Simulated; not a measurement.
# Hf₂N: 7 runs along one coordinate

System: Hf₂N (P4₂/mnm, 6 atoms in the cell).
Method: DFT PBEsol, scalar-relativistic, plane waves, PAW, PAW set soft_1, no spin polarisation.

The 7 runs differ only in the geometry, by an even scaling of the cell at fixed fractional positions. The structure derives from a Materials Project entry.

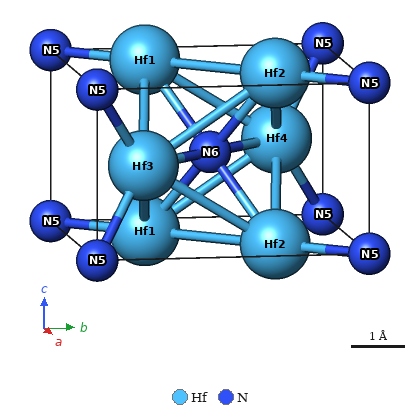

Figure 1. The structure of run 4 (ball-and-stick view of the cell of the calculation, seen at an oblique angle; atoms are numbered from 1 in the order of the input).

**Input of run 4**
```yaml
crystal:
  lattice:
    - [5.2482231074, 0.0, 0.0]
    - [0.0, 5.2482231074, 0.0]
    - [0.0, 0.0, 3.2853876652]
  atoms:
    - { symbol: Hf, position: [0.2954631013, 0.2954631013, 0.0] }
    - { symbol: Hf, position: [0.7045368987, 0.7045368987, 0.0] }
    - { symbol: Hf, position: [0.7954631013, 0.2045368987, 0.5] }
    - { symbol: Hf, position: [0.2045368987, 0.7954631013, 0.5] }
    - { symbol: "N", position: [0.0, 0.0, 0.0] }
    - { symbol: "N", position: [0.5, 0.5, 0.5] }
basis:
  ecutwfc: 520.0
kpoints:
  mp_grid: { grid: [8, 8, 14] }
hamiltonian:
  xc: pbesol
  pseudopotentials: { kind: paw, paw: { folder: soft_1 } }
scf:
  occupations: { method: gaussian, width: 0.15 }
output:
  forces: true
  stress: true
  eigenvalues: true
```

Command:
```bash
dft run input.yaml --threads 4 --pin off --max-ram 8192MiB --backend cpu --events-out ev --progress --plain --runs-dir out
```

Run 6 differs from it as follows:
```diff
-    - [5.2482231074, 0.0, 0.0]
-    - [0.0, 5.2482231074, 0.0]
-    - [0.0, 0.0, 3.2853876652]
+    - [5.3846454609, 0.0, 0.0]
+    - [0.0, 5.3846454609, 0.0]
+    - [0.0, 0.0, 3.3707880585]
```

**Results, with one run withheld**

| run | volume per atom (Å³) | free energy per atom, from the lowest run given (meV) | pressure (GPa) |
| --- | --- | --- | --- |
| 1 | 13.272 | 172.28 | 34.06 |
| 2 | 13.875 | 70.87 | 20.30 |
| 3 | 14.479 | 16.27 | 9.05 |
| 4 | 15.082 | 0.00 | −0.09 |
| 5 | 15.685 | 14.86 | −7.55 |
| 6 | 16.289 | ? | ? |
| 7 | 16.892 | 116.04 | −18.55 |

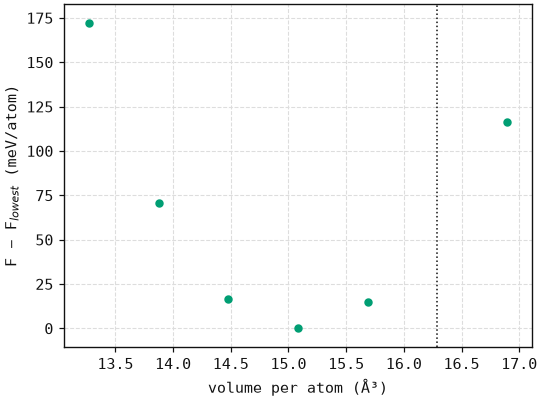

Figure 2. Free energy per atom of the runs given; the dotted line marks run 6.

Fit the runs given and predict run 6.

A cubic polynomial in V^(−2/3) (the Birch–Murnaghan form), fitted to the 6 runs given, misses them by at most 0.03 meV per atom. With x = V^(−2/3) − 0.16587 Å⁻², it reads F = 3.2943 + 3264.9 x + 8.1419e+05 x² + 2.263e+05 x³ (meV per atom). At run 6 it gives 55.10 meV per atom, and the run itself gives 55.16. The slope of the fit gives a pressure −dF/dV of −13.62 GPa there, and the run prints −13.62 GPa. The fit has its minimum at 15.076 Å³ per atom, where V d²F/dV² gives 206 GPa. Cell shape and fractional positions are held, so this is the stiffness under even scaling; the relaxed bulk modulus wasn't computed.

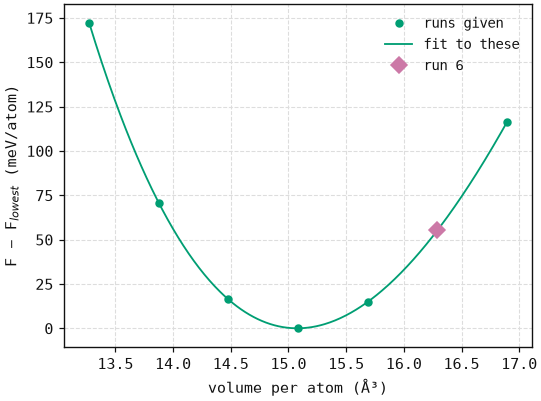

Figure 3. The fit and the withheld run.

**Output, shortened to warnings, some set-up lines, iterations and results (run 6)**
```
Warning: [file] the record states the generating functional pbe (its physics header spells it `PBE`), which answers neither for hamiltonian.xc's functional nor for the pbesol family's — results may be inconsistent (PPs are generated against a specific XC)
Warning: [file] the record states the generating functional pbe (its physics header spells it `PBE`), which answers neither for hamiltonian.xc's functional nor for the pbesol family's — results may be inconsistent (PPs are generated against a specific XC)
Basis set: ecut = 520 eV, 2633 PW (Γ), exchange–correlation on 90×90×54 points (8 copies of the dense FFT grid, shifted against one another)
Symmetry: 16 space group operations
k-points: 120 of 896
Initial density: superposition of atomic densities (chi_scale 0.1, normalization cell, long waves kept (reshape's long-wave potential 0.00 eV rms))
[...]
SCF iter   1: F=—  HF=-63160.075531 eV  |F-HF|=—  |Δ(HF+E_count)|=         —  Δρ=4.49e-2  dr2=1.33e0  ethr=3.10e-3  ⟨swp⟩=5.3  Hψ=24815  notcnv=0  defer=53
SCF iter   2: F=—  HF=-63159.907252 eV  |F-HF|=—  |Δ(HF+E_count)|=   1.68e-1  Δρ=2.14e-2  dr2=3.58e-1  ethr=1.17e-3  ⟨swp⟩=2.0  Hψ=11289  notcnv=0  defer=470
SCF iter   3: F=—  HF=-63159.876545 eV  |F-HF|=—  |Δ(HF+E_count)|=   3.07e-2  Δρ=8.50e-3  dr2=9.78e-2  ethr=3.14e-4  ⟨swp⟩=2.9  Hψ=13311  notcnv=0  defer=470
SCF iter   4: F=—  HF=-63159.855837 eV  |F-HF|=—  |Δ(HF+E_count)|=   2.07e-2  Δρ=4.13e-3  dr2=2.01e-2  ethr=8.58e-5  ⟨swp⟩=2.0  Hψ=14815  notcnv=0  defer=470
SCF iter   5: F=—  HF=-63159.847493 eV  |F-HF|=—  |Δ(HF+E_count)|=   8.34e-3  Δρ=2.04e-3  dr2=4.24e-3  ethr=1.76e-5  ⟨swp⟩=2.0  Hψ=12370  notcnv=0  defer=482
SCF iter   6: F=—  HF=-63159.845907 eV  |F-HF|=—  |Δ(HF+E_count)|=   1.59e-3  Δρ=4.66e-4  dr2=3.73e-4  ethr=3.72e-6  ⟨swp⟩=3.0  Hψ=14081  notcnv=0  defer=499
SCF iter   7: F=—  HF=-63159.845819 eV  |F-HF|=—  |Δ(HF+E_count)|=   8.84e-5  Δρ=1.48e-4  dr2=4.14e-5  ethr=3.27e-7  ⟨swp⟩=2.0  Hψ=13447  notcnv=0  defer=518
SCF iter   8: F=—  HF=-63159.845789 eV  |F-HF|=—  |Δ(HF+E_count)|=   2.98e-5  Δρ=3.28e-5  dr2=1.02e-6  ethr=3.63e-8  ⟨swp⟩=2.0  Hψ=14420  notcnv=0  defer=576
SCF iter   9: F=-63159.845789 eV  HF=-63159.845789 eV  |F-HF|=9.20e-9  |Δ(HF+E_count)|=   1.57e-7  Δρ=8.62e-6  dr2=4.55e-8  ethr=8.77e-11  ⟨swp⟩=9.9  Hψ=45254  notcnv=0
SCF 1 converged in 9 iterations: F = -63159.845789 eV  dr2 = 4.55e-8
SCF converged after 9 iterations
Free energy (F): -63159.845789 eV
Harris-Foulkes:  -63159.845789 eV  (|F-HF|=9.20e-9)
Internal energy: -63159.812908 eV  (E = F + TS)
E sigma→0 (E₀):  -63159.829349 eV
Entropy (-TS):   -0.032881 eV (-5.480 meV/atom)
Fermi energy:    17.917258 eV
--- Per-component energies (eV) ---
  E_band       = 17.569955
  E_kinetic    = 1878.836640
  E_local      = -25629.927069  (includes V_loc(G=0)·N_el)
  E_nonlocal   = 336.116504
  E_hartree    = 12441.082349
  E_xc         = -1172.387900
  E_vxc        = -1163.866595  (∫ρ·V_xc dr)
  E_paw        = -30550.402689  (= ΣΔE_a)
  E_vpaw       = -285.729933  (= ΣTr[D̂ρ^β])
  E_aug_tail   = 0.000227  (compensation charges beyond the density's cutoff)
  E_ewald      = -20468.191393
  E_core_change = 5.060422  (= ΣΔE_core)
  E_smearing   = -0.032881  (= −TS)
  E_closure    = -0.000000  (closes the sum)
  Σ components = -63159.845789   (vs F -63159.845789, Δ=0.00e0)
--- Forces (eV/Å), atoms counted from 1 ---
  atom   1  Hf     0.01153242     0.01153242     0.00000000
  atom   2  Hf    -0.01153242    -0.01153242     0.00000000
  atom   3  Hf     0.01153242    -0.01153242     0.00000000
  atom   4  Hf    -0.01153242     0.01153242     0.00000000
  atom   5  N      0.00000000    -0.00000000     0.00000000
  atom   6  N     -0.00000000     0.00000000     0.00000000
  max |Σ_I F_I| component: 2.08e-17 eV/Å
--- Stress (GPa, compression-positive) ---
      -11.218312       0.000000       0.000000
        0.000000     -11.218312       0.000000
        0.000000       0.000000     -18.438302
  P = ⅓ Tr σ = -13.6250 GPa (-136.250 kbar)
```

Warnings of the run: the PAW datasets were made with another functional. Spin–orbit coupling is left out, which matters for Hf.

Cost: 7 timed runs behind this (PBEsol single point; inputs of 6 atoms) took 12 to 18 s of wall time each (median 14 s), on 4 threads of Arm Neoverse V2. The hosts were shared, and the program was a development build.
